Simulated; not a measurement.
**Single-point calculation of TiAl3**

System: TiAl3 (Pm-3m, 8 atoms in the cell).
Method: DFT PBE, scalar-relativistic, plane waves, PAW, no spin polarisation.

The structure derives from a Materials Project entry. It belongs to a series of runs on one base structure; here: the reference on a denser mesh. Figures and captions count atoms from 1; the log counts them from 0 in places.

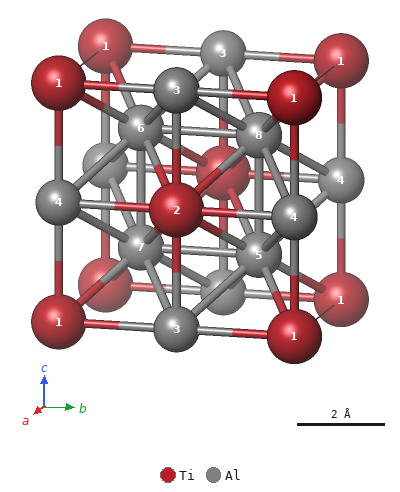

*The input geometry (ball-and-stick view of the cell of the calculation, seen slightly off an axis; atoms are numbered from 1 in the order of the input). An atom can appear more than once, as a periodic image.*

Near neighbours in the periodic cell (some may lie outside the picture): Ti has 12 Al at 2.81 Å; Al has 8 Al at 2.81 Å and 4 Ti at 2.81 Å.

Input file:
```yaml
crystal:
  lattice:
    - [3.9797267091, 0.0, 0.0]
    - [0.0, 5.6281834865, 0.0]
    - [0.0, 0.0, 5.6281834865]
  atoms:
    - { symbol: Ti, position: [0.0, 0.0, 0.0] }
    - { symbol: Ti, position: [0.0, 0.5, 0.5] }
    - { symbol: Al, position: [0.0, 0.5, 0.0] }
    - { symbol: Al, position: [0.0, 0.0, 0.5] }
    - { symbol: Al, position: [0.5, 0.75, 0.25] }
    - { symbol: Al, position: [0.5, 0.25, 0.75] }
    - { symbol: Al, position: [0.5, 0.25, 0.25] }
    - { symbol: Al, position: [0.5, 0.75, 0.75] }
basis:
  ecutwfc: 420
kpoints:
  mp_grid: { grid: [12, 9, 12] }
hamiltonian:
  xc: pbe
scf:
  occupations: { method: gaussian, width: 0.1 }
output:
  forces: true
  stress: true
  eigenvalues: true
```

Launch command:
```bash
dft run input.yaml --threads 4 --pin off --max-ram 11264MiB --backend cpu --events-out ev --progress --plain --runs-dir out
```

Output:
```
Warning: crystal.symmetry: narrowed to the stabiliser of the k-point mesh — unitary ops 32 → 16; excluded 16 operations that carry a point of the 12×9×12 mesh (shift [0, 0, 0]) off the mesh (the run samples exactly the mesh kpoints.mp_grid names, as under crystal.symmetry.detect: false, and its converged state has the mesh's symmetry, not the crystal's; ε∞, the Born charges and the force constants of a linear response (`dielectric:` by the response, `phonons.method: dfpt`) are averaged over those of the crystal's operations that the state keeps within a tolerance, where `mesh_tensors`, `unaveraged_element` or `gamma_mean_max_change_ev_ang2` stands beside them; a row that `dielectric.field_direction` solves alone is averaged likewise, with nothing beside; a Γ-centred mesh of equal divisions is mapped onto itself by every operation and keeps the whole group, as does a half-shifted one under kpoints.further_shifts: images)
Engine: dft, x86_64-unknown-linux-gnu
Pseudopotentials: kind: paw
Pseudopotential: Ti, paw, valence charge 12, recommended cutoff 420 eV (normal), Ti.paw
Pseudopotential: Al, paw, valence charge 3, recommended cutoff 420 eV (normal), Al.paw
Functional definition: PBE
  parameter kappa = 0.804
  parameter beta = 0.06672455060314922
  exchange = pbe_x(kappa = kappa, mu = beta*pi^2/3)
  correlation = pbe_c(beta = beta)
Crystal: 8 atoms, lattice volume = 126.064 Å³
Basis set: ecut = 420 eV, 2465 PW (Γ), exchange–correlation on 54×80×80 points (8 copies of the dense FFT grid, shifted against one another)
Bands: 29, of which v1, the nominal top of the filled ones, is band 21 counted from 1 (20 counted from 0)
Symmetry: 16 space group operations
k-points: 245 of 1296
Non-local potential: Ti, projectors of the file, l = 0: 3, l = 1: 2, l = 2: 3, l = 3: 1
Non-local potential: Al, projectors of the file, l = 0: 2, l = 1: 2, l = 2: 1
PAW form: soft (Blöchl's): semilocal exchange-correlation on the pseudo side does not see the compensation charge
PAW one-centre angular grid: Ti, 590 points (default); XC on 64 Gauss nodes
PAW one-centre angular grid: Al, 110 points (default); XC on 64 Gauss nodes
Initial density: superposition of atomic densities (neutral atoms: chi_scale 0, normalization atom), corrected by the library's trained network
Initial wavefunctions: pseudopotential atomic-orbital guess
Functional: x = pbe(κ = 0.804, μ = 0.2195149727645171), c = pbe(β = 0.06672455060314922)
SCF iter   1: F=—  HF=-8227.309325 eV  |F-HF|=—  |Δ(HF+E_count)|=         —  Δρ=2.43e-3  dr2=1.62e-2  ethr=1.77e-3  ⟨swp⟩=6.4  Hψ=35091  notcnv=0
preconditioner: auto → Kerker (q_TF=auto, 2.272 Å⁻¹)  [metal: Δε(μ)=0.004 eV  Ē_g=5.279 eV  σ=0.100 eV  W_gap=0.02  n_scr=30 (ndim 8)  ℏωp=16.9 eV  f_vac=0.000  D(μ)=4.88/eV (n_scr^D=38)]
SCF iter   2: F=—  HF=-8227.308377 eV  |F-HF|=—  |Δ(HF+E_count)|=   9.48e-4  Δρ=1.08e-3  dr2=2.49e-3  ethr=3.86e-5  ⟨swp⟩=1.1  Hψ=9083  notcnv=0
SCF iter   3: F=—  HF=-8227.308149 eV  |F-HF|=—  |Δ(HF+E_count)|=   2.28e-4  Δρ=3.55e-4  dr2=3.00e-4  ethr=5.92e-6  ⟨swp⟩=2.4  Hψ=9829  notcnv=0
SCF iter   4: F=—  HF=-8227.308104 eV  |F-HF|=—  |Δ(HF+E_count)|=   4.51e-5  Δρ=4.83e-5  dr2=3.35e-6  ethr=7.15e-7  ⟨swp⟩=2.2  Hψ=8968  notcnv=0
SCF iter   5: F=—  HF=-8227.308448 eV  |F-HF|=—  |Δ(HF+E_count)|=   3.44e-4  Δρ=1.40e-5  dr2=2.99e-7  ethr=7.97e-9  ⟨swp⟩=2.0  Hψ=9876  notcnv=0
SCF iter   6: F=-8227.308448 eV  HF=-8227.308448 eV  |F-HF|=1.66e-10  |Δ(HF+E_count)|=   2.38e-8  Δρ=1.44e-6  dr2=1.55e-9  ethr=2.38e-10  ⟨swp⟩=8.1  Hψ=26650  notcnv=0
SCF 1 converged in 6 iterations: F = -8227.308448 eV  dr2 = 1.55e-9
  greatest PAW one-centre occupation: 0.999 electrons in one spin orbital (limit 2), on the Ti atom at site 1 (counted from 0), in its partial waves of l = 0
```

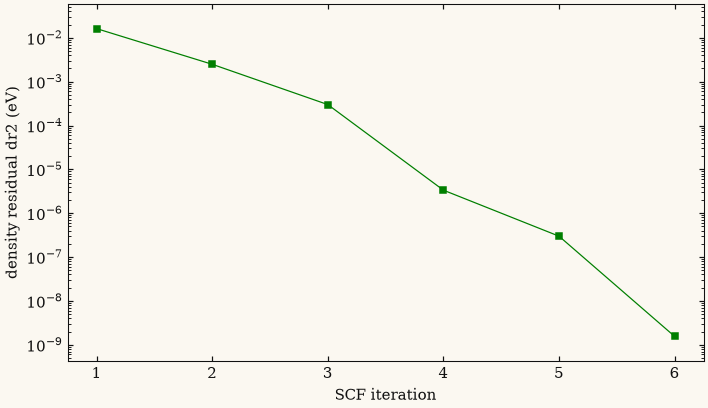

*Convergence of the self-consistent field: density residual dr2 against the SCF iteration.*

The residual falls at every step.

```
SCF converged after 6 iterations
Free energy (F): -8227.308448 eV
Harris-Foulkes:  -8227.308448 eV  (|F-HF|=1.66e-10)
Internal energy: -8227.283969 eV  (E = F + TS)
E sigma→0 (E₀):  -8227.296209 eV
Entropy (-TS):   -0.024479 eV (-3.060 meV/atom)
Fermi energy:    10.272534 eV
--- Per-component energies (eV) ---
  E_band       = -301.233593
  E_kinetic    = 689.042657
  E_local      = -2386.313006  (includes V_loc(G=0)·N_el)
  E_nonlocal   = 80.859548
  E_hartree    = 1051.909054
  E_xc         = -436.276976
  E_vxc        = -421.569780  (∫ρ·V_xc dr)
  E_paw        = -4901.929470  (= ΣΔE_a)
  E_vpaw       = -367.071201  (= ΣTr[D̂ρ^β])
  E_aug_tail   = 0.000240  (compensation charges beyond the density's cutoff)
  E_ewald      = -2324.576017
  E_smearing   = -0.024479  (= −TS)
  E_closure    = 0.000000  (closes the sum)
  Σ components = -8227.308448   (vs F -8227.308448, Δ=0.00e0)
--- Forces (eV/Å), atoms counted from 1 ---
  atom   1  Ti     0.00000000     0.00000000     0.00000000
  atom   2  Ti     0.00000000     0.00000000     0.00000000
  atom   3  Al     0.00000000     0.00000000     0.00000000
  atom   4  Al    -0.00000000     0.00000000     0.00000000
  atom   5  Al     0.00000000     0.00000000     0.00000000
  atom   6  Al     0.00000000     0.00000000     0.00000000
  atom   7  Al     0.00000000     0.00000000     0.00000000
  atom   8  Al     0.00000000     0.00000000     0.00000000
  max |Σ_I F_I| component: 1.29e-26 eV/Å
--- Stress (GPa, compression-positive) ---
        0.048572      -0.000000       0.000000
        0.000000       0.007665       0.000000
        0.000000       0.000000       0.026316
  P = ⅓ Tr σ = 0.0275 GPa (0.275 kbar)
--- Band table (eV; the first three rows and the last of 245) ---
  k-point 0: bands = ["-46.7163", "-46.7148", "-23.0371", "-23.0364", "-23.0209", "-23.0205", "-23.0202", "-23.0179", "-0.4638", "3.0385", "4.1536", "4.1542", "5.2726", "7.1967", "7.1974", "8.0995", "8.0998", "8.1005", "9.0162", "9.0168", "10.4096", "10.4096", "10.4103", "10.8753", "10.9864", "11.1303", "11.3455", "11.3948", "13.7613"]
  k-point 1: bands = ["-46.7162", "-46.7149", "-23.0368", "-23.0361", "-23.0212", "-23.0205", "-23.0204", "-23.0180", "-0.4305", "2.8769", "4.1515", "4.1795", "5.4995", "6.9650", "7.1111", "8.0680", "8.0989", "8.3508", "8.9666", "9.0356", "10.3794", "10.4092", "10.4552", "10.8767", "11.0894", "11.1487", "11.3675", "11.4361", "13.6829"]
  k-point 2: bands = ["-46.7162", "-46.7149", "-23.0361", "-23.0353", "-23.0221", "-23.0213", "-23.0203", "-23.0181", "-0.3307", "2.4889", "4.2108", "4.2554", "6.0128", "6.5513", "6.8489", "8.0482", "8.0991", "8.8162", "8.8405", "9.0915", "10.2910", "10.3697", "10.5885", "10.7560", "11.1141", "11.2898", "11.5867", "11.6783", "13.5303"]
  k-point 244: bands = ["-46.7148", "-46.7148", "-23.0366", "-23.0366", "-23.0366", "-23.0366", "-23.0181", "-23.0181", "3.0087", "3.0087", "4.1136", "4.1136", "4.2069", "4.2069", "5.3331", "5.3331", "8.9856", "8.9856", "9.0043", "9.0043", "10.7048", "10.7048", "11.1197", "11.1197", "11.3895", "11.3895", "11.5177", "11.5177", "13.7173"]
```

Summary:

| quantity | value |
| --- | --- |
| outcome | converged |
| space group (tolerance 0.01 Å) | Pm-3m (221) |
| electrons treated | 42 |
| free energy | −8227.3084 eV |
| Fermi energy | 10.273 eV |
| gap on the k-point mesh | none (metallic) |
| pressure | 0.03 GPa |
| largest force (length of the vector) | under 0.001 eV/Å |
| hardware | 4 threads of Intel Xeon (Granite Rapids), 96 GiB of memory available, shared host |
| wall time | 7.8 s (CPU time 29 s) |
| peak memory | 0.93 GiB |

Notes:

The program warns: the k-point mesh lowers the symmetry that the run can use.
